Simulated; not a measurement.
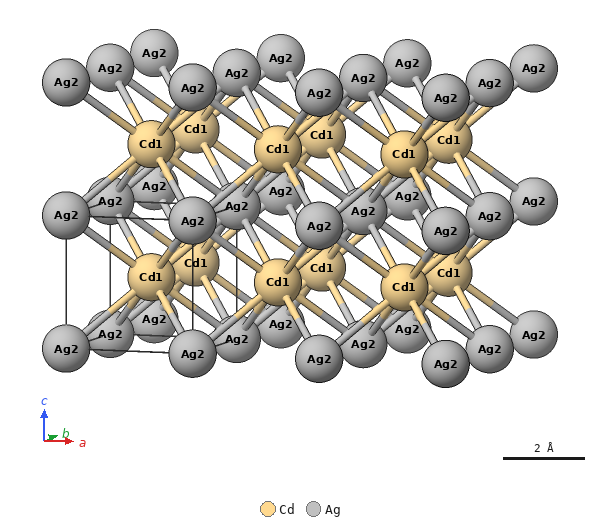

Figure 1. The structure as given in the input (ball-and-stick view of the cell of the calculation, repeated 3 × 2 × 2, seen slightly off an axis; atoms are numbered from 1 in the order of the input). An atom can appear more than once, as a periodic image. Near neighbours in the periodic cell (some may lie outside the picture): Cd has 8 Ag at 2.87 Å; Ag has 8 Cd at 2.87 Å.

## Elastic-constant calculation, with input and output: CdAg (part 1 of 2)

- system: CdAg (Pm-3m, 2 atoms in the cell)
- method: DFT PBEsol, scalar-relativistic, plane waves, PAW, no spin polarisation

The structure derives from an entry of the Crystallography Open Database. It belongs to a series of runs on one base structure; here: elastic constants, atoms relaxed. Figures and captions count atoms from 1; the log counts them from 0 in places.

### The input
```yaml
crystal:
  lattice:
    - [3.309919409, 0.0, 0.0]
    - [0.0, 3.309919409, 0.0]
    - [0.0, 0.0, 3.309919409]
  atoms:
    - { symbol: Cd, position: [0.5, 0.5, 0.5] }
    - { symbol: Ag, position: [0.0, 0.0, 0.0] }
basis:
  ecutwfc: 420
kpoints:
  mp_grid: { grid: [12, 12, 12] }
hamiltonian:
  xc: pbesol
scf:
  occupations: { method: fermi_dirac, width: 0.15 }
output:
  forces: true
  stress: true
  eigenvalues: true
elastic:
  mode: relaxed_ion
  amplitude: 0.005
```

Launched with:
```bash
dft run input.yaml --threads 1 --pin off --max-ram 3072MiB --backend cpu --events-out ev --progress --plain --runs-dir out
```

### The program's output
```
band count auto-derived: 25 (N_el = 39.0; filled up to band 20; 24 by the electrons, moments and atoms)
Engine: dft, aarch64-unknown-linux-gnu
Pseudopotentials: kind: paw
Pseudopotential: Cd, paw, valence charge 20, recommended cutoff 420 eV (normal), Cd.paw
Pseudopotential: Ag, paw, valence charge 19, recommended cutoff 420 eV (normal), Ag.paw
Functional definition: PBEsol
  exchange = pbesol_x
  correlation = pbesol_c
Crystal: 2 atoms, lattice volume = 36.262 Å³
Basis set: ecut = 420 eV, 739 PW (Γ), exchange–correlation on 48×48×48 points (8 copies of the dense FFT grid, shifted against one another)
Bands: 25, of which v1, the nominal top of the filled ones, is band 20 counted from 1 (19 counted from 0)
Symmetry: 48 space group operations
Space group: Pm-3m (ITA 221), of the structure as read, at distance tolerance 3.3e-5 Å
k-points: 84 of 1728
Non-local potential: Cd, projectors of the file, l = 0: 3, l = 1: 2, l = 2: 2, l = 3: 1
Non-local potential: Ag, projectors of the file, l = 0: 3, l = 1: 2, l = 2: 2, l = 3: 1
PAW form: soft (Blöchl's): semilocal exchange-correlation on the pseudo side does not see the compensation charge
PAW frozen core: Cd, regenerated for the run's functional, and the local potential with it (the file was generated under x = pbe(κ = 0.804, μ = 0.2195149727645171), c = pbe(β = 0.06672455060314922))
PAW frozen core: Ag, regenerated for the run's functional, and the local potential with it (the file was generated under x = pbe(κ = 0.804, μ = 0.2195149727645171), c = pbe(β = 0.06672455060314922))
PAW one-centre angular grid: Cd, 590 points (default); XC on 64 Gauss nodes
PAW one-centre angular grid: Ag, 590 points (default); XC on 64 Gauss nodes
Initial density: superposition of atomic densities (neutral atoms: chi_scale 0, normalization atom), corrected by the library's trained network
Initial wavefunctions: pseudopotential atomic-orbital guess
Functional: x = pbesol(κ = 0.804, μ = 0.12345679012345678), c = pbesol(β = 0.046)
SCF iter   1: F=—  HF=-15706.489257 eV  |F-HF|=—  |Δ(HF+E_count)|=         —  Δρ=7.15e-3  dr2=1.45e-2  ethr=1.77e-3  ⟨swp⟩=5.3  Hψ=8130  notcnv=0
preconditioner: auto → Kerker (q_TF=auto, 2.762 Å⁻¹)  [metal: Δε(μ)=0.078 eV  Ē_g=13.958 eV  σ=0.150 eV  W_gap=0.13  n_scr=18 (ndim 8)  ℏωp=29.6 eV  f_vac=0.000  D(μ)=0.53/eV (n_scr^D=0)]
SCF iter   2: F=—  HF=-15706.485515 eV  |F-HF|=—  |Δ(HF+E_count)|=   3.74e-3  Δρ=2.07e-3  dr2=1.04e-3  ethr=3.73e-5  ⟨swp⟩=2.9  Hψ=4023  notcnv=0
SCF iter   3: F=—  HF=-15706.485258 eV  |F-HF|=—  |Δ(HF+E_count)|=   2.57e-4  Δρ=7.40e-4  dr2=7.74e-5  ethr=2.65e-6  ⟨swp⟩=2.1  Hψ=2604  notcnv=0
SCF iter   4: F=—  HF=-15706.485279 eV  |F-HF|=—  |Δ(HF+E_count)|=   2.19e-5  Δρ=1.11e-4  dr2=3.55e-6  ethr=1.98e-7  ⟨swp⟩=2.8  Hψ=3755  notcnv=0
SCF iter   5: F=—  HF=-15706.485289 eV  |F-HF|=—  |Δ(HF+E_count)|=   9.45e-6  Δρ=3.59e-5  dr2=3.02e-7  ethr=9.11e-9  ⟨swp⟩=2.7  Hψ=3410  notcnv=0
SCF iter   6: F=—  HF=-15706.485289 eV  |F-HF|=—  |Δ(HF+E_count)|=   2.24e-8  Δρ=9.33e-6  dr2=2.89e-8  ethr=7.75e-10  ⟨swp⟩=2.8  Hψ=3885  notcnv=0
SCF iter   7: F=—  HF=-15706.485289 eV  |F-HF|=—  |Δ(HF+E_count)|=   6.51e-9  Δρ=1.74e-6  dr2=1.23e-9  ethr=7.40e-11  ⟨swp⟩=2.0  Hψ=2975  notcnv=0
SCF iter   8: F=—  HF=-15706.485289 eV  |F-HF|=—  |Δ(HF+E_count)|=  1.89e-10  Δρ=2.83e-7  dr2=2.52e-11  ethr=3.17e-12  ⟨swp⟩=2.8  Hψ=3452  notcnv=0
SCF iter   9: F=—  HF=-15706.485289 eV  |F-HF|=—  |Δ(HF+E_count)|=  1.82e-12  Δρ=7.35e-8  dr2=1.52e-12  ethr=6.46e-14 (applied; sched 1.00e-12)  ⟨swp⟩=2.4  Hψ=2886  notcnv=0  defer=35
SCF iter  10: F=-15706.485289 eV  HF=-15706.485289 eV  |F-HF|=3.64e-12  |Δ(HF+E_count)|=  1.82e-12  Δρ=1.12e-8  dr2=3.57e-14  ethr=1.00e-12  ⟨swp⟩=5.2  Hψ=7008  notcnv=0
SCF 1 converged in 10 iterations: F = -15706.485289 eV  dr2 = 3.57e-14
  greatest PAW one-centre occupation: 1.001 electrons in one spin orbital (limit 2), on the Ag atom at site 1 (counted from 0), in its partial waves of l = 0
Crystal: 2 atoms, lattice volume = 35.899 Å³
Symmetry: 16 space group operations
k-points: 196 of 1728
Initial density: handed on by an earlier stage of this run
Initial wavefunctions: those handed on with the density
iter 1 solved again at ethr=1.56e-6 eV; its pass at ethr=3.10e-3 eV (dr2=6.08e-4 eV) is discarded
SCF iter   1: F=—  HF=-15706.484257 eV  |F-HF|=—  |Δ(HF+E_count)|=         —  Δρ=1.10e-3  dr2=5.31e-4  ethr=1.56e-6  ⟨swp⟩=1.9  Hψ=24259  notcnv=0  defer=8
preconditioner: auto → Kerker (q_TF=auto, 2.766 Å⁻¹)  [metal: Δε(μ)=0.016 eV  Ē_g=14.095 eV  σ=0.150 eV  W_gap=0.03  n_scr=18 (ndim 8)  ℏωp=29.7 eV  f_vac=0.000  D(μ)=0.53/eV (n_scr^D=0)]
SCF iter   2: F=—  HF=-15706.484138 eV  |F-HF|=—  |Δ(HF+E_count)|=   1.18e-4  Δρ=4.58e-4  dr2=7.62e-5  ethr=1.36e-6  ⟨swp⟩=2.0  Hψ=5649  notcnv=0  defer=8
SCF iter   3: F=—  HF=-15706.484138 eV  |F-HF|=—  |Δ(HF+E_count)|=   4.91e-7  Δρ=1.97e-4  dr2=1.26e-5  ethr=1.95e-7  ⟨swp⟩=1.2  Hψ=4851  notcnv=0  defer=8
SCF iter   4: F=—  HF=-15706.484133 eV  |F-HF|=—  |Δ(HF+E_count)|=   4.38e-6  Δρ=4.59e-5  dr2=5.07e-7  ethr=3.22e-8  ⟨swp⟩=2.2  Hψ=6469  notcnv=0  defer=8
SCF iter   5: F=—  HF=-15706.484118 eV  |F-HF|=—  |Δ(HF+E_count)|=   1.56e-5  Δρ=1.16e-5  dr2=5.72e-8  ethr=1.30e-9  ⟨swp⟩=2.0  Hψ=8399  notcnv=0  defer=8
SCF iter   6: F=—  HF=-15706.484118 eV  |F-HF|=—  |Δ(HF+E_count)|=   1.08e-8  Δρ=4.72e-6  dr2=6.56e-9  ethr=1.47e-10  ⟨swp⟩=2.1  Hψ=6810  notcnv=0  defer=8
SCF iter   7: F=—  HF=-15706.484118 eV  |F-HF|=—  |Δ(HF+E_count)|=   2.11e-9  Δρ=1.41e-6  dr2=8.30e-10  ethr=1.68e-11  ⟨swp⟩=2.0  Hψ=8233  notcnv=0  defer=8
SCF iter   8: F=—  HF=-15706.484118 eV  |F-HF|=—  |Δ(HF+E_count)|=  1.84e-10  Δρ=2.17e-7  dr2=2.52e-11  ethr=2.13e-12  ⟨swp⟩=2.0  Hψ=6032  notcnv=0  defer=8
SCF iter   9: F=—  HF=-15706.484118 eV  |F-HF|=—  |Δ(HF+E_count)|=  9.09e-12  Δρ=4.43e-8  dr2=9.34e-13  ethr=6.45e-14 (applied; sched 1.00e-12)  ⟨swp⟩=2.2  Hψ=6594  notcnv=0  defer=85
SCF iter  10: F=-15706.484118 eV  HF=-15706.484118 eV  |F-HF|=0.00e0  |Δ(HF+E_count)|=  7.28e-12  Δρ=9.85e-9  dr2=5.19e-14  ethr=1.00e-12  ⟨swp⟩=4.0  Hψ=15399  notcnv=0
SCF 2 converged in 10 iterations: F = -15706.484118 eV  dr2 = 5.19e-14
Crystal: 2 atoms, lattice volume = 36.625 Å³
iter 1 solved again at ethr=3.94e-10 eV; its pass at ethr=3.10e-3 eV (dr2=1.54e-7 eV) is discarded
SCF iter   1: F=—  HF=-15706.484141 eV  |F-HF|=—  |Δ(HF+E_count)|=         —  Δρ=3.70e-5  dr2=1.60e-7  ethr=3.94e-10  ⟨swp⟩=2.5  Hψ=23211  notcnv=0  defer=5
preconditioner: auto → Kerker (q_TF=auto, 2.757 Å⁻¹)  [metal: Δε(μ)=0.045 eV  Ē_g=13.941 eV  σ=0.150 eV  W_gap=0.08  n_scr=18 (ndim 8)  ℏωp=29.4 eV  f_vac=0.000  D(μ)=0.53/eV (n_scr^D=0)]
SCF iter   2: F=—  HF=-15706.484170 eV  |F-HF|=—  |Δ(HF+E_count)|=   2.84e-5  Δρ=2.00e-5  dr2=4.74e-8  ethr=3.94e-10  ⟨swp⟩=1.2  Hψ=4998  notcnv=0  defer=5
SCF iter   3: F=—  HF=-15706.484170 eV  |F-HF|=—  |Δ(HF+E_count)|=   6.82e-8  Δρ=3.31e-6  dr2=4.41e-9  ethr=1.22e-10  ⟨swp⟩=1.1  Hψ=5122  notcnv=0  defer=5
SCF iter   4: F=—  HF=-15706.484170 eV  |F-HF|=—  |Δ(HF+E_count)|=  7.82e-10  Δρ=1.37e-6  dr2=2.85e-10  ethr=1.13e-11  ⟨swp⟩=2.0  Hψ=5877  notcnv=0  defer=5
SCF iter   5: F=—  HF=-15706.484170 eV  |F-HF|=—  |Δ(HF+E_count)|=  2.62e-10  Δρ=3.03e-7  dr2=4.03e-11  ethr=7.31e-13 (applied; sched 1.00e-12)  ⟨swp⟩=2.0  Hψ=7540  notcnv=0  defer=5
SCF iter   6: F=—  HF=-15706.484170 eV  |F-HF|=—  |Δ(HF+E_count)|=  3.64e-12  Δρ=1.15e-7  dr2=3.33e-12  ethr=1.03e-13 (applied; sched 1.00e-12)  ⟨swp⟩=2.1  Hψ=6993  notcnv=0  defer=81
SCF iter   7: F=—  HF=-15706.484170 eV  |F-HF|=—  |Δ(HF+E_count)|=  7.28e-12  Δρ=2.18e-8  dr2=1.49e-13  ethr=8.55e-15 (applied; sched 1.00e-12)  ⟨swp⟩=2.1  Hψ=8104  notcnv=0  defer=83
SCF iter   8: F=-15706.484170 eV  HF=-15706.484170 eV  |F-HF|=7.28e-12  |Δ(HF+E_count)|=  7.28e-12  Δρ=3.99e-9  dr2=5.12e-15  ethr=1.00e-12  ⟨swp⟩=3.4  Hψ=13295  notcnv=0
SCF 3 converged in 8 iterations: F = -15706.484170 eV  dr2 = 5.12e-15
Crystal: 2 atoms, lattice volume = 36.443 Å³
SCF iter   1: F=—  HF=-15706.485005 eV  |F-HF|=—  |Δ(HF+E_count)|=         —  Δρ=4.10e-6  dr2=1.50e-10  ethr=1.00e-12  ⟨swp⟩=8.2  Hψ=29656  notcnv=0  defer=2
preconditioner: auto → Kerker (q_TF=auto, 2.759 Å⁻¹)  [metal: Δε(μ)=0.042 eV  Ē_g=13.977 eV  σ=0.150 eV  W_gap=0.07  n_scr=18 (ndim 8)  ℏωp=29.5 eV  f_vac=0.000  D(μ)=0.53/eV (n_scr^D=0)]
SCF iter   2: F=—  HF=-15706.485005 eV  |F-HF|=—  |Δ(HF+E_count)|=   2.66e-9  Δρ=2.09e-6  dr2=4.03e-11  ethr=3.85e-13 (applied; sched 1.00e-12)  ⟨swp⟩=1.0  Hψ=6471  notcnv=0  defer=7
SCF iter   3: F=—  HF=-15706.485005 eV  |F-HF|=—  |Δ(HF+E_count)|=  9.31e-10  Δρ=4.65e-8  dr2=3.07e-13  ethr=1.03e-13 (applied; sched 1.00e-12)  ⟨swp⟩=1.0  Hψ=4816  notcnv=0  defer=80
SCF iter   4: F=-15706.485005 eV  HF=-15706.485005 eV  |F-HF|=3.64e-12  |Δ(HF+E_count)|=  3.64e-12  Δρ=1.65e-8  dr2=4.67e-14  ethr=1.00e-12  ⟨swp⟩=4.0  Hψ=15341  notcnv=0
SCF 4 converged in 4 iterations: F = -15706.485005 eV  dr2 = 4.67e-14
Crystal: 2 atoms, lattice volume = 36.081 Å³
SCF iter   1: F=—  HF=-15706.484998 eV  |F-HF|=—  |Δ(HF+E_count)|=         —  Δρ=3.56e-6  dr2=1.11e-10  ethr=1.00e-12  ⟨swp⟩=8.0  Hψ=29708  notcnv=0  defer=1
preconditioner: auto → Kerker (q_TF=auto, 2.764 Å⁻¹)  [metal: Δε(μ)=0.045 eV  Ē_g=14.059 eV  σ=0.150 eV  W_gap=0.08  n_scr=18 (ndim 8)  ℏωp=29.6 eV  f_vac=0.000  D(μ)=0.53/eV (n_scr^D=0)]
SCF iter   2: F=—  HF=-15706.484998 eV  |F-HF|=—  |Δ(HF+E_count)|=   1.90e-9  Δρ=1.81e-6  dr2=3.00e-11  ethr=2.84e-13 (applied; sched 1.00e-12)  ⟨swp⟩=1.0  Hψ=6470  notcnv=0  defer=19
SCF iter   3: F=—  HF=-15706.484998 eV  |F-HF|=—  |Δ(HF+E_count)|=  6.66e-10  Δρ=2.92e-8  dr2=1.48e-13  ethr=7.68e-14 (applied; sched 1.00e-12)  ⟨swp⟩=1.0  Hψ=4840  notcnv=0  defer=82
SCF iter   4: F=-15706.484998 eV  HF=-15706.484998 eV  |F-HF|=1.82e-12  |Δ(HF+E_count)|=  1.82e-12  Δρ=1.15e-8  dr2=2.30e-14  ethr=1.00e-12  ⟨swp⟩=3.5  Hψ=13421  notcnv=0
SCF 5 converged in 4 iterations: F = -15706.484998 eV  dr2 = 2.30e-14
Crystal: 2 atoms, lattice volume = 36.261 Å³
Symmetry: 8 space group operations
k-points: 301 of 1728
iter 1 solved again at ethr=2.57e-8 eV; its pass at ethr=3.10e-3 eV (dr2=1.00e-5 eV) is discarded
SCF iter   1: F=—  HF=-15706.484651 eV  |F-HF|=—  |Δ(HF+E_count)|=         —  Δρ=2.90e-4  dr2=9.76e-6  ethr=2.57e-8  ⟨swp⟩=2.6  Hψ=41446  notcnv=0  defer=16
preconditioner: auto → Kerker (q_TF=auto, 2.762 Å⁻¹)  [metal: Δε(μ)=0.018 eV  Ē_g=14.017 eV  σ=0.150 eV  W_gap=0.03  n_scr=18 (ndim 8)  ℏωp=29.6 eV  f_vac=0.000  D(μ)=0.53/eV (n_scr^D=0)]
SCF iter   2: F=—  HF=-15706.484680 eV  |F-HF|=—  |Δ(HF+E_count)|=   2.94e-5  Δρ=1.63e-4  dr2=3.28e-6  ethr=2.50e-8  ⟨swp⟩=1.0  Hψ=7402  notcnv=0  defer=16
SCF iter   3: F=—  HF=-15706.484663 eV  |F-HF|=—  |Δ(HF+E_count)|=   1.69e-5  Δρ=1.55e-5  dr2=4.61e-8  ethr=8.42e-9  ⟨swp⟩=2.8  Hψ=12815  notcnv=0  defer=16
SCF iter   4: F=—  HF=-15706.484663 eV  |F-HF|=—  |Δ(HF+E_count)|=   1.38e-8  Δρ=3.59e-6  dr2=4.28e-9  ethr=1.18e-10  ⟨swp⟩=2.1  Hψ=11265  notcnv=0  defer=16
SCF iter   5: F=—  HF=-15706.484663 eV  |F-HF|=—  |Δ(HF+E_count)|=  6.89e-10  Δρ=1.51e-6  dr2=7.38e-10  ethr=1.10e-11  ⟨swp⟩=2.0  Hψ=11741  notcnv=0  defer=16
SCF iter   6: F=—  HF=-15706.484663 eV  |F-HF|=—  |Δ(HF+E_count)|=  2.11e-10  Δρ=2.85e-7  dr2=2.34e-11  ethr=1.89e-12  ⟨swp⟩=2.0  Hψ=11708  notcnv=0  defer=16
SCF iter   7: F=—  HF=-15706.484663 eV  |F-HF|=—  |Δ(HF+E_count)|=    0.00e0  Δρ=5.63e-8  dr2=5.87e-13  ethr=6.00e-14 (applied; sched 1.00e-12)  ⟨swp⟩=2.8  Hψ=12497  notcnv=0  defer=122
SCF iter   8: F=-15706.484663 eV  HF=-15706.484663 eV  |F-HF|=1.82e-12  |Δ(HF+E_count)|=  1.82e-12  Δρ=1.94e-8  dr2=7.66e-14  ethr=1.00e-12  ⟨swp⟩=4.0  Hψ=23807  notcnv=0
SCF 6 converged in 8 iterations: F = -15706.484663 eV  dr2 = 7.66e-14
iter 1 solved again at ethr=1.27e-10 eV; its pass at ethr=3.10e-3 eV (dr2=4.96e-8 eV) is discarded
```

Run time: the PBEsol elastic-constant run behind this (2 atoms in its input) took 66 s (wall time) on one thread of Arm Neoverse V2, with a peak memory of 0.5 GiB. The host was shared, so the time is rough. The program was a development build.
